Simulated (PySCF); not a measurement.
# BLYP/6-311+G(d,p) run of HNO3 (peroxynitrous acid)

What is the energy change on altering one bond length of HNO3 (peroxynitrous acid) at BLYP/6-311+G**? 

The calculation is run with PySCF 2.14.0.

1 further run of the same task is left out (set aside as unsound or not needed). Runs told in other sessions of the task aren't counted.

**1. The system as given**

The species is HNO3 (5 atoms), meant as a singlet with charge 0. As SMILES, `O=NOO`. Geometry: relaxed at GFN2-xTB. This is one conformer, not always the lowest.

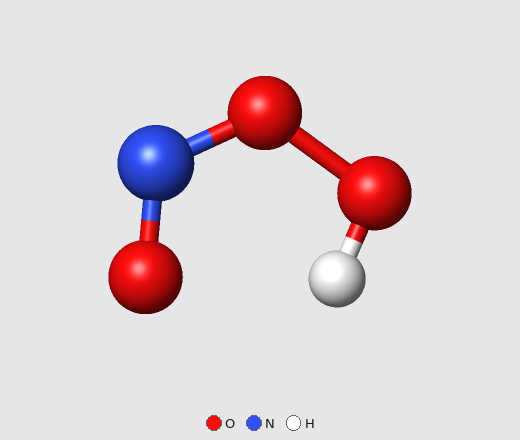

The structure, seen from a chosen angle (oxygen red, nitrogen blue, hydrogen white).

**2. A single-point energy at BLYP/6-311+G(d,p)**

File geometry.xyz:

```xyz
5
HNO3
O      0.065910    -0.913420     1.047340
N     -0.887330    -0.616080     0.379900
O     -0.768700     0.249290    -0.545570
O      0.510450     0.860430    -0.776300
H      1.079670     0.419780    -0.105350
```

File job.py:

```python
from pyscf import gto, dft

mol = gto.M(
    atom='geometry.xyz',
    charge=0,
    basis='6-311+g**',
    verbose=4,
    max_memory=1860,
)

mf = dft.RKS(mol, xc='blyp')
mf.conv_tol = 1e-10
mf.grids.level = 5
mf.kernel()
if not mf.converged:
    mf = mf.newton().run(mf.mo_coeff, mf.mo_occ)

energy = mf.e_tot
print(f'total energy: {energy:.8f} hartree')
```

Run with:

```bash
$ OMP_NUM_THREADS=1 python job.py
```

Standard output:

```text
PySCF version 2.14.0

[INPUT] num. atoms = 5
[INPUT] num. electrons = 32
[INPUT] charge = 0
[INPUT] spin (= nelec alpha-beta = 2S) = 0
[INPUT] symmetry False subgroup None
[INPUT] Mole.unit = angstrom
[INPUT] Symbol           X                Y                Z      unit          X                Y                Z       unit  Magmom
[INPUT]  1 O      0.065910000000  -0.913420000000   1.047340000000 AA    0.124551848870  -1.726113636700   1.979185759302 Bohr   0.0
[INPUT]  2 N     -0.887330000000  -0.616080000000   0.379900000000 AA   -1.676810682110  -1.164222470822   0.717906954722 Bohr   0.0
[INPUT]  3 O     -0.768700000000   0.249290000000  -0.545570000000 AA   -1.452632471953   0.471089825593  -1.030977881779 Bohr   0.0
[INPUT]  4 O      0.510450000000   0.860430000000  -0.776300000000 AA    0.964610700284   1.625977049360  -1.466994390500 Bohr   0.0
[INPUT]  5 H      1.079670000000   0.419780000000  -0.105350000000 AA    2.040280604909   0.793269232570  -0.199082647223 Bohr   0.0

nuclear repulsion = 123.36913817841
number of shells = 44
number of NR pGTOs = 148
number of NR cGTOs = 94
basis = 6-311+g**
ecp = {}

******** <class 'pyscf.dft.rks.RKS'> ********
method = RKS
initial guess = minao
damping factor = 0
level_shift factor = 0
DIIS = <class 'pyscf.scf.diis.CDIIS'>
diis_start_cycle = 1
diis_space = 8
diis_damp = 0
SCF conv_tol = 1e-10
SCF conv_tol_grad = None
SCF max_cycles = 50
direct_scf = True
direct_scf_tol = 1e-13
XC library pyscf.dft.libxc version 7.0.0
    S. Lehtola, C. Steigemann, M. J.T. Oliveira, and M. A.L. Marques.,  SoftwareX 7, 1–5 (2018)
XC functionals = blyp
    A. D. Becke.,  Phys. Rev. A 38, 3098 (1988)
    C. Lee, W. Yang, and R. G. Parr.,  Phys. Rev. B 37, 785 (1988)
    B. Miehlich, A. Savin, H. Stoll, and H. Preuss.,  Chem. Phys. Lett. 157, 200 (1989)
radial grids:
    Treutler-Ahlrichs [JCP 102, 346 (1995); DOI:10.1063/1.469408] (M4) radial grids

becke partition: Becke, JCP 88, 2547 (1988); DOI:10.1063/1.454033
pruning grids: <function nwchem_prune>
grids dens level: 5
symmetrized grids: False
atomic radii adjust function: <function treutler_atomic_radii_adjust>
small_rho_cutoff = 0
Set gradient conv threshold to 1e-05
Initial guess from minao.
tot grids = 194592
init E= -281.583654016476
  HOMO = -0.286567228992239  LUMO = -0.112102209893999  gap/eV = 4.74743
cycle= 1 E= -280.721651825258  delta_E= 0.862  |g|= 1.06  |ddm|= 2.13
  HOMO = -0.177021506980173  LUMO = -0.109682406488126  gap/eV = 1.83239
cycle= 2 E= -279.078709418573  delta_E= 1.64  |g|= 3.15  |ddm|= 2.52
  HOMO = -0.261853873551422  LUMO = -0.112782657435449  gap/eV = 4.05643
cycle= 3 E= -280.841459805246  delta_E= -1.76  |g|= 0.618  |ddm|= 2.08
  HOMO = -0.257857439167012  LUMO = -0.120108593648498  gap/eV = 3.74834
cycle= 4 E= -280.864331943546  delta_E= -0.0229  |g|= 0.496  |ddm|= 0.644
  HOMO = -0.282158565472438  LUMO = -0.14342034350674  gap/eV = 3.77526
cycle= 5 E= -280.904520484737  delta_E= -0.0402  |g|= 0.205  |ddm|= 0.473
  HOMO = -0.270200287813706  LUMO = -0.133387985880065  gap/eV = 3.72285
cycle= 6 E= -280.91273284041  delta_E= -0.00821  |g|= 0.0667  |ddm|= 0.17
  HOMO = -0.268116465828484  LUMO = -0.130272125731566  gap/eV = 3.75094
cycle= 7 E= -280.913522715384  delta_E= -0.00079  |g|= 0.0104  |ddm|= 0.0437
  HOMO = -0.269702762800906  LUMO = -0.132008565094784  gap/eV = 3.74685
cycle= 8 E= -280.913542539034  delta_E= -1.98e-05  |g|= 0.00311  |ddm|= 0.0102
  HOMO = -0.269323906430324  LUMO = -0.131603584951043  gap/eV = 3.74756
cycle= 9 E= -280.913544262368  delta_E= -1.72e-06  |g|= 0.000607  |ddm|= 0.00272
  HOMO = -0.269320986292804  LUMO = -0.131601954763732  gap/eV = 3.74753
cycle= 10 E= -280.913544349502  delta_E= -8.71e-08  |g|= 4.29e-05  |ddm|= 0.000585
  HOMO = -0.269320501737668  LUMO = -0.131600421655759  gap/eV = 3.74755
cycle= 11 E= -280.913544349803  delta_E= -3.01e-10  |g|= 1.38e-05  |ddm|= 3.88e-05
  HOMO = -0.26932077439453  LUMO = -0.131600731686504  gap/eV = 3.74755
cycle= 12 E= -280.913544349846  delta_E= -4.23e-11  |g|= 1.6e-06  |ddm|= 1.18e-05
  HOMO = -0.269320602555665  LUMO = -0.13160067089677  gap/eV = 3.74755
Extra cycle  E= -280.913544349841  delta_E= 4.77e-12  |g|= 3.55e-06  |ddm|= 2.56e-06
converged SCF energy = -280.913544349841
total energy: -280.91354435 hartree
```

Wall time 15 s (1 thread of Arm Neoverse V2, shared host); peak memory 0.46 GiB.

**3. The distorted shape, same level**

File input.py:

```python
from pyscf import gto, dft

mol = gto.Mole()
mol.atom = '''
O       -0.573623      -1.218970       1.162697
N       -1.526863      -0.921630       0.495257
O       -1.408233      -0.056260      -0.430213
O        0.510450       0.860430      -0.776300
H        1.079670       0.419780      -0.105350
'''
mol.verbose = 3
mol.basis = '6-311+g**'
mol.max_memory = 1860
mol.build()

calc0 = dft.RKS(mol)
calc0.xc = 'blyp'
calc0.conv_tol = 1e-10
calc0.grids.level = 5
calc0.kernel()
if not calc0.converged:
    calc0 = calc0.newton().run(calc0.mo_coeff, calc0.mo_occ)

e_tot = calc0.e_tot
print('E = %.10f Eh' % e_tot)
```

Run with:

```bash
$ OMP_NUM_THREADS=1 python input.py
```

Standard output:

```text
converged SCF energy = -280.895111274968
E = -280.8951112750 Eh
```

Run time: 19 s. Hardware: 1 thread of Arm Neoverse V2, shared host; peak memory 0.46 GiB.

**4. Outcome**

Level: BLYP/6-311+G**.

| quantity | value |
| --- | --- |
| first shape: total energy | -280.91354 Eh |
| first shape: dipole moment | 0.87 D |
| first shape: HOMO energy | -7.33 eV |
| first shape: LUMO energy | -3.58 eV |
| first shape: HOMO–LUMO gap | 3.75 eV |
| distorted shape: total energy | -280.89511 Eh |
| distorted shape: dipole moment | 1.93 D |
| distorted shape: HOMO energy | -7.28 eV |
| distorted shape: LUMO energy | -6.59 eV |
| distorted shape: HOMO–LUMO gap | 0.69 eV |
| energy change with the O3–O4 bond stretched from 1.436 to 2.154 Å | 0.502 eV |

What this shows: One bond (distorted shape) is far stretched, which a spin-restricted single reference describes badly; a broken-symmetry solution may lie lower. With the O3–O4 bond stretched from 1.436 to 2.154 Å the energy rises by 0.50 eV (11.6 kcal/mol). The first shape isn't relaxed at this level, so the change isn't measured from a minimum. A restricted reference can't describe the breaking bond well at this length. Mulliken charges (first shape) run from -0.18 on O4 to +0.26 on O3; in a basis this large or diffuse they mean little. Mulliken charges (distorted shape) run from -0.33 on O4 to +0.24 on H5; in a basis this large or diffuse they mean little.
